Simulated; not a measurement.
# Al₂O₃: a line through a two-coordinate scan

Aim: follow the energy of Al₂O₃ (P-6m2, No. 187; 5 atoms in the cell) along one coordinate, lattice constant a (and b), with the other held at lattice constant c = 6.315 Å.

Method: DFT LDA+D3(BJ), scalar-relativistic, plane waves, PAW.

39 further runs of the same task are left out: 39 set aside as unsound or not needed.

## 1. Starting point

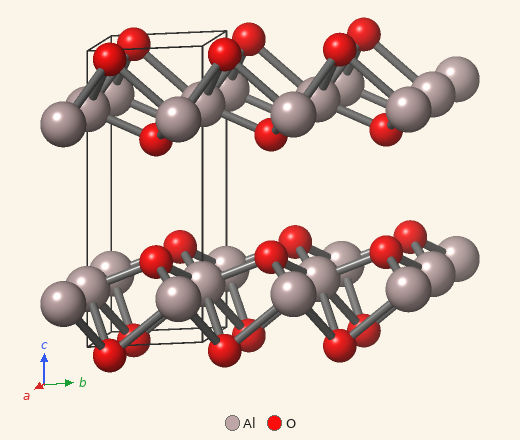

Start, viewed slightly off an axis; aluminium light grey, oxygen red. 2×3×1 cells are drawn. Atoms on the faces are drawn again on the opposite ones.

As a file:

```cif
data_structure
_symmetry_space_group_name_H-M 'P-6m2'
_symmetry_Int_Tables_number 187
_cell_length_a 2.8217
_cell_length_b 2.8217
_cell_length_c 6.9394
_cell_angle_alpha 90.000
_cell_angle_beta 90.000
_cell_angle_gamma 120.000
_cell_volume 47.85
loop_
_atom_site_label
_atom_site_type_symbol
_atom_site_symmetry_multiplicity
_atom_site_Wyckoff_symbol
_atom_site_fract_x
_atom_site_fract_y
_atom_site_fract_z
_atom_site_occupancy
Al1 Al 2 g 0.00000 0.00000 0.19659 1
O1 O 2 h 0.33333 0.66667 0.29315 1
O2 O 1 e 0.66667 0.33333 0.00000 1
```

It goes back to an entry of the Materials Project, which need not be the stable form.

This cell was relaxed beforehand with the same method: volume 9.57 Å³/atom, gap on the mesh 4.80 eV.

## 2. The scan

The energy is mapped over the lattice constants a and c of the conventional cell.

- lattice constant a (and b): 9 values from 2.737 to 2.906 Å
- lattice constant c: 9 values from 6.315 to 7.564 Å

Nothing else is relaxed (fractional coordinates fixed). Energies count from the relaxed crystal. Points are written as (first, second).

## 3. Grid point (2.737 Å, 6.315 Å)

input.yaml

```yaml
crystal:
  lattice:
    - [2.737, 0.0, 0.0]
    - [-1.3685, 2.3703115302, 0.0]
    - [0.0, 0.0, 6.3149]
  atoms:
    - { symbol: Al, position: [0.0, 0.0, 0.1965910739] }
    - { symbol: Al, position: [0.0, 0.0, 0.8034089261] }
    - { symbol: O, position: [0.3333333333, 0.6666666667, 0.2931479054] }
    - { symbol: O, position: [0.6666666667, 0.3333333333, 0.0] }
    - { symbol: O, position: [0.3333333333, 0.6666666667, 0.7068520946] }
basis:
  ecutwfc: 520.0
kpoints:
  mp_grid: { grid: [9, 9, 4] }
hamiltonian:
  xc: lda
  dispersion: d3bj
scf:
  occupations: { method: gaussian, width: 0.05 }
output:
  forces: true
  stress: true
  eigenvalues: true
```

On the command line:

```sh
> dft run input.yaml --threads 1 --pin off --max-ram 2048MiB --backend cpu --events-out ev --progress --plain --runs-dir out
```

Log, cut to the lines that bear on the results:

```text
Warning: the engine holds no damping parameters fitted to this dispersion correction and functional, so the run takes those fitted to pbe (hamiltonian.dispersion, under Limitations)
Warning: RAYON_NUM_THREADS=1 ignored (pool sized by the plan → 1); use --threads N
[...]
Pseudopotentials: kind: paw
Pseudopotential: Al, paw, valence charge 3, recommended cutoff 420 eV (normal), Al.paw
Pseudopotential: O, paw, valence charge 6, recommended cutoff 420 eV (normal), O.paw
Functional definition: SPW92
[...]
Crystal: 5 atoms, lattice volume = 40.968 Å³
Basis set: ecut = 520 eV, 1079 PW (Γ)
Bands: 17, of which v1, the nominal top of the filled ones, is band 12 counted from 1 (11 counted from 0)
Symmetry: 12 space group operations
Space group: P-6m2 (ITA 187), of the structure as read, at distance tolerance 3.4e-5 Å
k-points: 36 of 324 (time reversal used)
[...]
SCF iter   1: F=—  HF=-2698.863611 eV  |F-HF|=—  |Δ(HF+E_count)|=         —  Δρ=1.67e-2  dr2=9.24e-2  ethr=1.77e-3  ⟨swp⟩=6.6  Hψ=3916  notcnv=0
[...]
SCF iter   7: F=-2698.833551 eV  HF=-2698.833551 eV  |F-HF|=2.55e-8  |Δ(HF+E_count)|=   4.71e-8  Δρ=1.16e-5  dr2=3.63e-8  ethr=4.17e-10  ⟨swp⟩=6.2  Hψ=2899  notcnv=0
[...]
SCF converged after 7 iterations
Free energy (F): -2698.833551 eV
[...]
E sigma→0 (E₀):  -2698.833551 eV
Fermi energy:    10.903782 eV
[...]
--- Forces (eV/Å), atoms counted from 1 ---
  atom   1  Al    -0.00000000     0.00000000     0.63158062
  atom   2  Al    -0.00000000     0.00000000    -0.63158062
  atom   3  O      0.00000000    -0.00000000     2.18219273
  atom   4  O     -0.00000000     0.00000000     0.00000000
  atom   5  O      0.00000000    -0.00000000    -2.18219273
[...]
--- Stress (GPa, compression-positive) ---
       36.041181       0.000000       0.000000
        0.000000      36.041181       0.000000
        0.000000       0.000000      46.009522
  P = ⅓ Tr σ = 39.3640 GPa (393.640 kbar)
--- Band table (eV; the first three rows and the last of 36) ---
  k-point 0: bands = ["-12.8165", "-10.5037", "-9.2166", "2.1048", "4.4708", "5.2143", "5.2143", "6.2369", "6.2369", "6.6230", "6.6230", "8.1022", "13.5811", "16.0568", "18.5634", "21.6461"]
[...]
```

It took 3.4 s on 1 thread of Intel Xeon Platinum 8259CL at 2.50GHz (Skylake/Cascade Lake), shared host; peak memory 0.37 GiB.

That is 160 meV/atom from the zero.

## 4. The run at (2.758 Å, 6.315 Å)

Edit input.yaml of step 3 so:

```diff
@@ -2,4 +2,4 @@
   lattice:
-    - [2.737, 0.0, 0.0]
-    - [-1.3685, 2.3703115302, 0.0]
+    - [2.7582, 0.0, 0.0]
+    - [-1.3791, 2.3886712687, 0.0]
     - [0.0, 0.0, 6.3149]
```

On the command line:

```sh
> dft run input.yaml --threads 1 --pin off --max-ram 2048MiB --backend cpu --events-out ev --progress --plain --runs-dir out
```

Log, cut to the lines that bear on the results:

```text
[...]
SCF converged after 7 iterations
Free energy (F): -2698.961154 eV
[...]
E sigma→0 (E₀):  -2698.961154 eV
Fermi energy:    10.620247 eV
[...]
--- Forces (eV/Å), atoms counted from 1 ---
  atom   1  Al    -0.00000000    -0.00000000     0.84643920
  atom   2  Al    -0.00000000    -0.00000000    -0.84643920
  atom   3  O      0.00000000     0.00000000     1.88955684
  atom   4  O      0.00000000    -0.00000000     0.00000000
  atom   5  O     -0.00000000     0.00000000    -1.88955684
[...]
--- Stress (GPa, compression-positive) ---
       28.236383       0.000000       0.000000
        0.000000      28.236383       0.000000
        0.000000       0.000000      43.400906
  P = ⅓ Tr σ = 33.2912 GPa (332.912 kbar)
--- Band table (eV; the first three rows and the last of 36) ---
  k-point 0: bands = ["-12.8638", "-10.5709", "-9.3146", "2.0331", "4.3489", "5.0292", "5.0292", "6.0578", "6.0578", "6.4247", "6.4247", "7.9541", "13.1698", "15.6888", "18.1440", "21.3743"]
[...]
```

Wall time 3.6 s (1 thread of Intel Xeon Platinum 8259CL at 2.50GHz (Skylake/Cascade Lake), shared host); peak memory 0.38 GiB.

That is 134 meV/atom from the zero.

## 5. The run at (2.779 Å, 6.315 Å)

Edit input.yaml of step 4 so:

```diff
@@ -2,4 +2,4 @@
   lattice:
-    - [2.7582, 0.0, 0.0]
-    - [-1.3791, 2.3886712687, 0.0]
+    - [2.7794, 0.0, 0.0]
+    - [-1.3897, 2.4070310073, 0.0]
     - [0.0, 0.0, 6.3149]
```

On the command line:

```sh
> dft run input.yaml --threads 1 --pin off --max-ram 2048MiB --backend cpu --events-out ev --progress --plain --runs-dir out
```

Log, cut to the lines that bear on the results:

```text
Warning: the engine holds no damping parameters fitted to this dispersion correction and functional, so the run takes those fitted to pbe (hamiltonian.dispersion, under Limitations)
Warning: RAYON_NUM_THREADS=1 ignored (pool sized by the plan → 1); use --threads N
[...]
Pseudopotentials: kind: paw
Pseudopotential: Al, paw, valence charge 3, recommended cutoff 420 eV (normal), Al.paw
Pseudopotential: O, paw, valence charge 6, recommended cutoff 420 eV (normal), O.paw
Functional definition: SPW92
[...]
Crystal: 5 atoms, lattice volume = 42.247 Å³
Basis set: ecut = 520 eV, 1115 PW (Γ)
Bands: 17, of which v1, the nominal top of the filled ones, is band 12 counted from 1 (11 counted from 0)
Symmetry: 12 space group operations
Space group: P-6m2 (ITA 187), of the structure as read, at distance tolerance 3.5e-5 Å
k-points: 36 of 324 (time reversal used)
[...]
SCF iter   1: F=—  HF=-2699.088042 eV  |F-HF|=—  |Δ(HF+E_count)|=         —  Δρ=1.61e-2  dr2=8.92e-2  ethr=1.77e-3  ⟨swp⟩=6.5  Hψ=3879  notcnv=0
[...]
SCF iter   7: F=-2699.059509 eV  HF=-2699.059509 eV  |F-HF|=2.47e-8  |Δ(HF+E_count)|=   5.50e-8  Δρ=1.11e-5  dr2=3.61e-8  ethr=4.17e-10  ⟨swp⟩=6.2  Hψ=2916  notcnv=0
[...]
SCF converged after 7 iterations
Free energy (F): -2699.059509 eV
[...]
E sigma→0 (E₀):  -2699.059509 eV
Fermi energy:    10.342631 eV
[...]
--- Forces (eV/Å), atoms counted from 1 ---
  atom   1  Al    -0.00000000    -0.00000000     1.04582126
  atom   2  Al     0.00000000    -0.00000000    -1.04582126
  atom   3  O      0.00000000     0.00000000     1.61423331
  atom   4  O      0.00000000    -0.00000000     0.00000000
  atom   5  O     -0.00000000     0.00000000    -1.61423331
[...]
--- Stress (GPa, compression-positive) ---
       20.945931       0.000000       0.000000
        0.000000      20.945931       0.000000
        0.000000       0.000000      40.958647
  P = ⅓ Tr σ = 27.6168 GPa (276.168 kbar)
--- Band table (eV; the first three rows and the last of 36) ---
  k-point 0: bands = ["-12.9096", "-10.6364", "-9.4111", "1.9629", "4.2283", "4.8495", "4.8495", "5.8835", "5.8835", "6.2318", "6.2318", "7.8082", "12.7673", "15.3291", "17.7336", "21.1084"]
[...]
```

Wall time 4.6 s (1 thread of Intel Xeon Platinum 8259CL at 2.50GHz (Skylake/Cascade Lake), shared host); peak memory 0.38 GiB.

Energy on the map's scale: 114 meV/atom.

## 6. The run at (2.800 Å, 6.315 Å)

Edit input.yaml of step 5 so:

```diff
@@ -2,4 +2,4 @@
   lattice:
-    - [2.7794, 0.0, 0.0]
-    - [-1.3897, 2.4070310073, 0.0]
+    - [2.8005, 0.0, 0.0]
+    - [-1.40025, 2.4253041433, 0.0]
     - [0.0, 0.0, 6.3149]
```

On the command line:

```sh
> dft run input.yaml --threads 1 --pin off --max-ram 2048MiB --backend cpu --events-out ev --progress --plain --runs-dir out
```

Log, cut to the lines that bear on the results:

```text
Warning: the engine holds no damping parameters fitted to this dispersion correction and functional, so the run takes those fitted to pbe (hamiltonian.dispersion, under Limitations)
Warning: RAYON_NUM_THREADS=1 ignored (pool sized by the plan → 1); use --threads N
[...]
Pseudopotentials: kind: paw
Pseudopotential: Al, paw, valence charge 3, recommended cutoff 420 eV (normal), Al.paw
Pseudopotential: O, paw, valence charge 6, recommended cutoff 420 eV (normal), O.paw
Functional definition: SPW92
[...]
Crystal: 5 atoms, lattice volume = 42.891 Å³
Basis set: ecut = 520 eV, 1163 PW (Γ)
Bands: 17, of which v1, the nominal top of the filled ones, is band 12 counted from 1 (11 counted from 0)
Symmetry: 12 space group operations
Space group: P-6m2 (ITA 187), of the structure as read, at distance tolerance 3.5e-5 Å
k-points: 36 of 324 (time reversal used)
[...]
SCF iter   1: F=—  HF=-2699.157933 eV  |F-HF|=—  |Δ(HF+E_count)|=         —  Δρ=1.58e-2  dr2=8.80e-2  ethr=1.77e-3  ⟨swp⟩=6.4  Hψ=3819  notcnv=0
[...]
SCF iter   7: F=-2699.129896 eV  HF=-2699.129896 eV  |F-HF|=2.24e-8  |Δ(HF+E_count)|=   5.88e-8  Δρ=1.06e-5  dr2=3.34e-8  ethr=4.17e-10  ⟨swp⟩=6.1  Hψ=2907  notcnv=0
[...]
SCF converged after 7 iterations
Free energy (F): -2699.129896 eV
[...]
E sigma→0 (E₀):  -2699.129896 eV
Fermi energy:    10.071979 eV
[...]
--- Forces (eV/Å), atoms counted from 1 ---
  atom   1  Al    -0.00000000    -0.00000000     1.22974909
  atom   2  Al    -0.00000000    -0.00000000    -1.22974909
  atom   3  O     -0.00000000     0.00000000     1.35654018
  atom   4  O     -0.00000000    -0.00000000    -0.00000000
  atom   5  O      0.00000000    -0.00000000    -1.35654018
[...]
--- Stress (GPa, compression-positive) ---
       14.170891      -0.000000      -0.000000
        0.000000      14.170891       0.000000
       -0.000000       0.000000      38.682571
  P = ⅓ Tr σ = 22.3415 GPa (223.415 kbar)
--- Band table (eV; the first three rows and the last of 36) ---
  k-point 0: bands = ["-12.9537", "-10.7003", "-9.5058", "1.8943", "4.1095", "4.6758", "4.6758", "5.7146", "5.7146", "6.0448", "6.0448", "7.6653", "12.3752", "14.9790", "17.3337", "20.8493"]
[...]
```

It took 3.5 s on 1 thread of Intel Xeon Platinum 8259CL at 2.50GHz (Skylake/Cascade Lake), shared host; peak memory 0.38 GiB.

On the map this point reads 100 meV/atom.

(Part 1 of 2 ends here.)
